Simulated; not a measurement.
# LaNbO4 (C2/c):H_i (+1), local modes and isotope shifts

Which modes are local to H_i in LaNbO4 (C2/c), and how do they shift with mass?

Calculated with an electronic-structure code; plane-wave PAW DFT, LDA; finite-displacement force constants among the atoms nearest to a defect, the others at rest.

## (1) Set-up

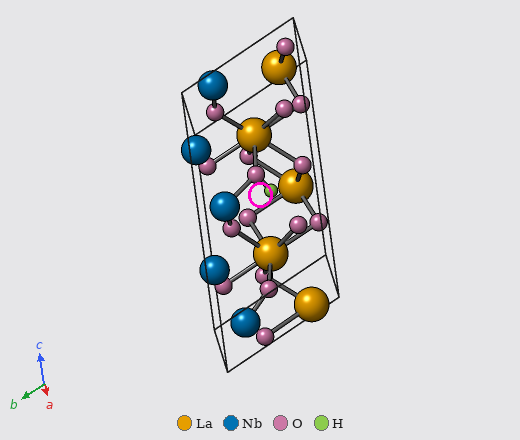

Start, viewed from a free direction; lanthanum orange, niobium blue, oxygen pink, hydrogen green. A ring marks the centre wherever it is empty. Bonds to atoms that aren't drawn are left out. Some periodic images of atoms are drawn too.

The cell holds 25 atoms: 4 La, 4 Nb, 16 O and 1 H. Its edges and angles: a = 6.674 Å, b = 6.674 Å, c = 10.202 Å, α = 110.1°, β = 110.1°, γ = 115.1°. It derives from LaNbO4 (space group C2/c). Nearest the centre at fractional (0.349, 0.651, 0.375): H25 at 1.50 Å, O9 at 1.97 Å, O10 at 2.11 Å, O7 at 2.25 Å, O8 at 2.38 Å, O11 at 2.45 Å, La14 at 2.56 Å, La2 at 2.58 Å. The cell carries charge +1.

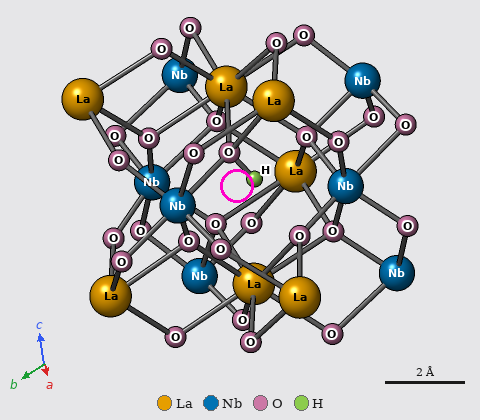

The atoms within 5 Å of the centre. A ring marks the centre wherever it is empty.

The cell's shortest repeat is 6.7 Å.

## (2) Vibrational modes, charge +1

Displacing only the atoms next to the defect is far cheaper than the whole cell and serves for modes that stay there; each atom costs up to six self-consistent solves.

The 7 atoms nearest to the defect's light atom are displaced in turn, the others stay at rest.

The input, phon.qp1/input.yaml:

```yaml
crystal:
  lattice:
    - [3.57882349, -5.63337658, 0.03465149]
    - [3.57882349, 5.63337658, 0.03465149]
    - [-6.59937177, 0.0, 7.78023193]
  atoms:
    - { symbol: La, position: [0.6419854621, 0.36770312259, 0.37569239448] }
    - { symbol: La, position: [0.38129813071, 0.63456700324, 0.12742861246] }
    - { symbol: Nb, position: [0.10470430516, 0.94151887741, 0.3744918661] }
    - { symbol: Nb, position: [0.90866705622, 0.08493565965, 0.11701485642] }
    - { symbol: O, position: [0.801705863, 0.73960573186, 0.14456095468] }
    - { symbol: O, position: [0.27173403657, 0.19895161735, 0.10299669978] }
    - { symbol: O, position: [0.21146748757, 0.26286960651, 0.35321978309] }
    - { symbol: O, position: [0.76498780596, 0.80575260547, 0.40274715929] }
    - { symbol: O, position: [0.07664133598, 0.64742838085, 0.41096185632] }
    - { symbol: O, position: [0.33568154054, 0.92344956269, 0.31884722867] }
    - { symbol: O, position: [0.94808754042, 0.34872841152, 0.08104753202] }
    - { symbol: O, position: [0.68461267531, 0.07668791609, 0.18717834329] }
    - { symbol: La, position: [0.64421613389, 0.37169896628, 0.87761281275] }
    - { symbol: La, position: [0.38655102838, 0.63692970446, 0.62984308793] }
    - { symbol: Nb, position: [0.10952242376, 0.90307153867, 0.87415378349] }
    - { symbol: Nb, position: [0.91784924761, 0.1015363076, 0.63004637991] }
    - { symbol: O, position: [0.80976742616, 0.73184439813, 0.64842930992] }
    - { symbol: O, position: [0.28668030938, 0.2118974683, 0.60778238102] }
    - { symbol: O, position: [0.21533726451, 0.26982490754, 0.85471844269] }
    - { symbol: O, position: [0.74065816108, 0.79587959831, 0.89379945009] }
    - { symbol: O, position: [0.08502102651, 0.67135659573, 0.93799096039] }
    - { symbol: O, position: [0.34382555544, 0.9287989226, 0.81145220465] }
    - { symbol: O, position: [0.94153455404, 0.33183460682, 0.56456009642] }
    - { symbol: O, position: [0.68205913195, 0.07353419456, 0.69031559362] }
    - { symbol: H, position: [0.06141575548, 0.5405241354, 0.30671397367] }
  host:
    repeats: [1, 1, 2]
    atoms:
      - { symbol: La, position: [0.6314516, 0.3685484, 0.75] }
      - { symbol: La, position: [0.3685484, 0.6314516, 0.25] }
      # ... 10 more atoms of the perfect host
total_charge: 1
basis:
  ecutwfc: 420
  xc_grid: 2
hamiltonian:
  xc: lda
kpoints:
  mp_grid: { grid: [1, 1, 1] }
scf:
  occupations: { method: fermi_dirac, width: 0.01 }
  max_iter: 80
output: {}
checkpoint:
  read: "../qp1.relax_smeared.run"
  write: "../phon.qp1.run"
  compress: false
  write_wavefunctions: false
  write_every: 100000
phonons:
  supercell: [1, 1, 1]
  displaced_sites: [2, 3, 8, 9, 10, 11, 24]
```

Started as:

```bash
dft run input.yaml --threads 4 --pin off --max-ram 7536MiB --backend cpu --events-out ev --progress --plain --runs-dir out
```

Numbers of over 12 decimals in the logs are rounded to 6 here.

The log of the run:

```text
[... repeated set-up lines and file paths are left out, and long positions are rounded to six places ...]
Engine: dft, x86_64-unknown-linux-gnu
Pseudopotentials: kind: paw
Pseudopotential: La, paw, valence charge 11, recommended cutoff 420 eV (normal), La.paw
Pseudopotential: Nb, paw, valence charge 13, recommended cutoff 420 eV (normal), Nb.paw
Pseudopotential: O, paw, valence charge 6, recommended cutoff 420 eV (normal), O.paw
Pseudopotential: H, paw, valence charge 1, recommended cutoff 420 eV (normal), H.paw
Functional definition: SPW92
  exchange = slater_x
  correlation = pw_c
Crystal: 25 atoms, lattice volume = 316.289 Å³
Basis set: ecut = 420 eV, 6147 PW (Γ), exchange–correlation on 90×90×144 points (8 copies of the dense FFT grid, shifted against one another)
Bands: 121, of which v1, the nominal top of the filled ones, is band 96 counted from 1 (95 counted from 0)
Symmetry: 1 space group operations
k-points: 1
Non-local potential: La, projectors of the file, l = 0: 3, l = 1: 2, l = 2: 2, l = 3: 3
Non-local potential: Nb, projectors of the file, l = 0: 3, l = 1: 2, l = 2: 2, l = 3: 1
Non-local potential: O, projectors of the file, l = 0: 2, l = 1: 2, l = 2: 1
Non-local potential: H, projectors of the file, l = 0: 2, l = 1: 1
PAW form: soft (Blöchl's): semilocal exchange-correlation on the pseudo side does not see the compensation charge
PAW frozen core: La, regenerated for the run's functional, and the local potential with it (the file was generated under x = pbe(κ = 0.804, μ = 0.219515), c = pbe(β = 0.066725))
PAW frozen core: Nb, regenerated for the run's functional, and the local potential with it (the file was generated under x = pbe(κ = 0.804, μ = 0.219515), c = pbe(β = 0.066725))
PAW frozen core: O, regenerated for the run's functional, and the local potential with it (the file was generated under x = pbe(κ = 0.804, μ = 0.219515), c = pbe(β = 0.066725))
PAW one-centre angular grid: La, 590 points (default); XC on 64 Gauss nodes
PAW one-centre angular grid: Nb, 590 points (default); XC on 64 Gauss nodes
PAW one-centre angular grid: O, 110 points (default); XC on 64 Gauss nodes
PAW one-centre angular grid: H, 110 points (default); XC on 64 Gauss nodes
Initial density: read from a saved state, or passed on in memory by an earlier SCF of this step, an earlier step, the calling program or the single point that the run made first
Initial wavefunctions: those read from a saved state, or passed on in memory by an earlier step or the calling program
Functional: x = slater, c = lda
iter 1 solved again at ethr=3.95e-11 eV; its pass at ethr=3.10e-3 eV (dr2=7.58e-8 eV) is discarded
SCF iter   1: F=—  HF=-51022.602151 eV  |F-HF|=—  |Δ(HF+E_count)|=         —  Δρ=4.84e-6  dr2=7.57e-8  ethr=3.95e-11  ⟨swp⟩=3.0  Hψ=347  notcnv=0
preconditioner: auto → Resta (q_TF=auto, 2.511 Å⁻¹)  ε∞=5.7  [insulator: Δε(μ)=3.450 eV  Ē_g=11.841 eV  σ=0.010 eV  W_gap=1.00  n_scr=80 (ndim 8)  ℏωp=25.7 eV  f_vac=0.029  D(μ)=0.00/eV (n_scr^D=0)  ε∞_Penn≈5.7]
SCF iter   2: F=—  HF=-51022.602151 eV  |F-HF|=—  |Δ(HF+E_count)|=   1.03e-8  Δρ=2.86e-6  dr2=3.07e-8  ethr=3.94e-11  ⟨swp⟩=1.0  Hψ=121  notcnv=0
SCF iter   3: F=—  HF=-51022.602151 eV  |F-HF|=—  |Δ(HF+E_count)|=   2.48e-9  Δρ=2.56e-6  dr2=2.01e-8  ethr=1.60e-11  ⟨swp⟩=2.0  Hψ=197  notcnv=0
SCF iter   4: F=—  HF=-51022.602151 eV  |F-HF|=—  |Δ(HF+E_count)|=   4.06e-9  Δρ=3.42e-7  dr2=4.94e-10  ethr=1.05e-11  ⟨swp⟩=2.0  Hψ=189  notcnv=0
SCF iter   5: F=—  HF=-51022.602151 eV  |F-HF|=—  |Δ(HF+E_count)|=  7.28e-12  Δρ=2.21e-7  dr2=1.24e-10  ethr=1.00e-12  ⟨swp⟩=2.0  Hψ=190  notcnv=0
SCF iter   6: F=-51022.602151 eV  HF=-51022.602151 eV  |F-HF|=1.46e-11  |Δ(HF+E_count)|=  2.91e-11  Δρ=6.91e-8  dr2=1.58e-11  ethr=1.00e-12  ⟨swp⟩=5.0  Hψ=410  notcnv=0
SCF 1 converged in 6 iterations: F = -51022.602151 eV  dr2 = 1.58e-11
[...]
SCF 6 converged in 10 iterations: F = -51022.602065 eV  dr2 = 3.77e-12
[...]
SCF 7 converged in 5 iterations: F = -51022.602090 eV  dr2 = 1.77e-12
[...]
SCF 8 converged in 9 iterations: F = -51022.602100 eV  dr2 = 3.84e-12
[...]
SCF 9 converged in 4 iterations: F = -51022.602116 eV  dr2 = 4.78e-12
[...]
SCF 10 converged in 10 iterations: F = -51022.602082 eV  dr2 = 2.84e-12
[...]
SCF 11 converged in 4 iterations: F = -51022.602092 eV  dr2 = 5.37e-12
[...]
SCF 12 converged in 10 iterations: F = -51022.602075 eV  dr2 = 4.18e-12
[...]
SCF 13 converged in 4 iterations: F = -51022.602050 eV  dr2 = 4.38e-12
[...]
SCF 14 converged in 10 iterations: F = -51022.602077 eV  dr2 = 1.33e-12
[...]
SCF 39 converged in 4 iterations: F = -51022.602097 eV  dr2 = 5.73e-12
[...]
SCF 40 converged in 9 iterations: F = -51022.602105 eV  dr2 = 6.03e-12
[...]
SCF 41 converged in 4 iterations: F = -51022.602101 eV  dr2 = 4.70e-12
[...]
SCF 42 converged in 9 iterations: F = -51022.602137 eV  dr2 = 3.49e-12
[...]
SCF 43 converged in 4 iterations: F = -51022.602137 eV  dr2 = 3.14e-12
SCF converged after 6 iterations
Free energy (F): -51022.602151 eV
Harris-Foulkes:  -51022.602151 eV  (|F-HF|=1.46e-11)
Internal energy: -51022.602151 eV  (E = F + TS)
E sigma→0 (E₀):  -51022.602151 eV
Fermi energy:    11.172746 eV
--- Per-component energies (eV) ---
  E_band       = -627.712966
  E_kinetic    = 5156.693184
  E_local      = -10802.078847  (includes V_loc(G=0)·N_el)
  E_nonlocal   = 1676.852247
  E_hartree    = 3791.486690
  E_xc         = -2420.598832
  E_vxc        = -2943.974783  (∫ρ·V_xc dr)
  E_paw        = -35187.381508  (= ΣΔE_a)
  E_vpaw       = -1298.217197  (= ΣTr[D̂ρ^β])
  E_aug_tail   = 0.039021  (compensation charges beyond the density's cutoff)
  E_ewald      = -13242.158494
  E_core_change = 4.544387  (= ΣΔE_core)
  E_smearing   = -0.000000  (= −TS)
  E_closure    = -0.000000  (closes the sum)
  E_deformation_potential = 19.824700  (in the stress; not in F)
  Σ components = -51022.602151   (vs F -51022.602151, Δ=0.00e0)
--- Forces (eV/Å), atoms counted from 1 ---
  atom   1  La    -0.00318717    -0.00148962    -0.00272386
  atom   2  La     0.00086766     0.00279479     0.00137070
  [... 1 atom left out ...]
  atom   4  Nb     0.00080772     0.00315737     0.00450373
  [... 2 atoms left out ...]
  atom   7  O      0.00095562     0.00131392     0.00131048
  atom   8  O     -0.00066084    -0.00122818    -0.00163273
  atom   9  O     -0.00332299    -0.00194825     0.00486199
  atom  10  O      0.00052994    -0.00031574    -0.00163739
  atom  11  O      0.00030271     0.00068717     0.00000283
  [... 2 atoms left out ...]
  atom  14  La    -0.00096004     0.00100611    -0.00253443
  [... 9 atoms left out ...]
  atom  24  O     -0.00171642     0.00189790     0.00133961
  atom  25  H      0.00160739    -0.00383818    -0.00501390
  max |Σ_I F_I| component: 9.96e-7 eV/Å
--- Band table (eV) ---
  k-point 0: bands = ["-44.8381", "-44.6759", "-44.5183", "-44.4929", [... 113 left out ...] "15.1685", "15.1861", "15.2172", "15.2358"]
--- Phonons: 42 displaced members + reference (amplitude 0.0025 Å, Σ member SCF iterations 295) ---
  symmetry images taken by strict's conditions (phonons.symmetry_images: auto; settled by no image being taken that strict refuses)
  force constants formed among 7 of 25 sites (Nb 2, Nb 3, O 8, O 9, O 10, O 11, H 24); the other 18 at rest. The modes move the named sites alone.
  the frequencies, the zero-point energy and the sums are of the block with the acoustic sum rule laid on its rows. Row sums over every site: 2.0e-4 eV/Å² at the most
  transpose residual: 3.3e-4 eV/Å²
  largest component of a force at the reference: 5.0e-3 eV/Å on a named site, 5.7e-3 eV/Å on a site at rest
  frequencies among the named sites at Γ of the cell (cm⁻¹): 168.30 200.50 208.73 217.67 234.27 236.53 251.16 274.10 293.19 322.96 346.91 363.15 387.64 391.45 491.73 638.87 676.09 691.19 736.94 1016.34 3261.35
  unstable modes among the named sites: 0
  frequencies as built, with no sum rule (cm⁻¹): 168.30 200.50 208.73 217.67 234.26 236.53 251.16 274.10 293.19 322.96 346.91 363.15 387.64 391.45 491.73 638.87 676.09 691.17 736.93 1016.33 3261.35
  zero-point energy: 0.707273 eV/cell   skipped modes (ω ≤ 0): 0
  not written: the harmonic force-constant file, the file of eigenvectors (these modes' are written with the force constants), the density of states and the dispersion, which are of every site
```

Run time: 16 s. Hardware: 4 threads of AMD EPYC 9R45, shared host; peak memory 0.56 GiB; 54 s of CPU time.

In the SCF lines HF is the Harris–Foulkes energy and dr2 the Hartree energy of the density residual, in eV; the loop may stop once dr2 is under the threshold and the program's other checks hold. Hψ counts applications of the Hamiltonian.

Frequencies (cm⁻¹): 168, 200, 209, 218, 234, 237, 251, 274, 293, 323, 347, 363, 388, 391, 492, 639, 676, 691, 737, 1016, 3261.

The highest modes, neighbours within 0.3 cm⁻¹ together, with the atoms that hold the largest share of the mass-weighted motion:

```tsv
mode (cm⁻¹)	modes	mostly on	share
3261	1	H25	0.94
1016	1	H25	0.93
737	1	3 O atoms	0.90
691	1	H25	0.88
676	1	O10	0.73
639	1	3 O atoms	0.85
492	1	O9	0.83
391	1	4 O atoms	0.75
388	1	4 O atoms	0.94
363	1	2 Nb atoms	0.59
347	1	Nb3 and 3 O	0.89
323	1	4 O atoms	0.70
```

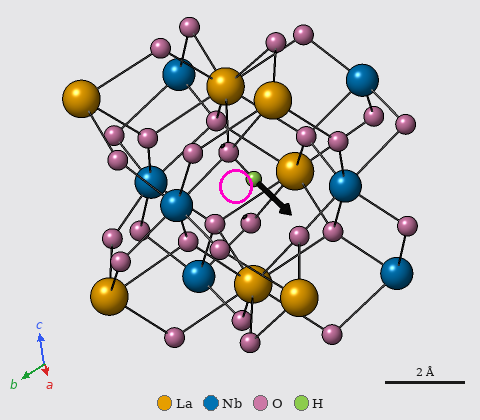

Displacements in the mode at 3261 cm⁻¹; arrows are exaggerated. A ring marks the centre wherever it is empty.

The same force constants with one atom's mass changed (harmonic; one of equivalent atoms and modes; a selection: the three modes with most weight on each atom were tried, and rows pass where the shift fits the atom's share). 0.113 u is the muon, whose zero-point motion makes the harmonic value poor.

```tsv
atom	mass (u)	new mass (u)	mode (cm⁻¹)	with the new mass (cm⁻¹)	old over new
H25	1.008	0.113	3261	9476	0.344
H25	1.008	2.014	3261	2373	1.375
H25	1.008	2.014	1016	757	1.342
H25	1.008	2.014	691	524	1.318
H25	1.008	3.016	3261	1991	1.638
H25	1.008	3.016	691	456	1.517
O11	15.999	17.999	737	721	1.022
O9	15.999	17.999	492	468	1.050
O11	15.999	17.999	347	340	1.021
O9	15.999	17.999	293	288	1.016
O11	15.999	17.999	218	212	1.025
O9	15.999	17.999	209	204	1.024
```

## (3) Results

```yaml
atoms_displaced: 7
highest_modes: 3261, 1016, 737, 691 cm⁻¹
highest_mode_lies_on: H25, share 0.94
```

**Reading.** The highest mode among the displaced atoms lies at 3261 cm⁻¹, with a share of 0.94 on H25. More than 3 % above the host's highest zone-centre mode (819 cm⁻¹, from a linear-response run of the host's unit cell, which may be at another functional or a lower cutoff, so it is good to some per cent) lie 3261 cm⁻¹ (H25), 1016 cm⁻¹ (H25). A mode above the host's spectrum can't spread into the crystal, and holding atoms can only lower the highest mode, so that one is local unless the host has higher modes off the zone centre. In the relaxed cell the nearest neighbours of H25 are O9 at 1.00 Å, O11 at 1.86 Å and O10 at 2.36 Å. Deuterium moves the 3261 cm⁻¹ mode to 2373 cm⁻¹, a ratio of 1.375 against √2 = 1.414 for a hydrogen on a fixed wall. These values are harmonic: anharmonicity lowers a free stretch of hydrogen by some per cent, and for hydrogen in a short hydrogen bond or a bridge it is much larger. Limits: harmonic modes at zero temperature, the far atoms held, one cell of 25 atoms sampled at the zone centre, and LDA's own bond lengths, which move frequencies by a few per cent.

[Logs are printed without paths, hosts, clocks, repeated set-up lines and the standing remarks that a program may print on its own settings, such as how far it seeks lower states.]

[Hosts, paths, dates, database ids (printed as entryN), source tags and the programs' standing remarks are cut or masked in the printed files.]

[For some hosts the program warned that the k-mesh of the response run may be too coarse for force constants and the static dielectric constant; such warnings are not shown here.]
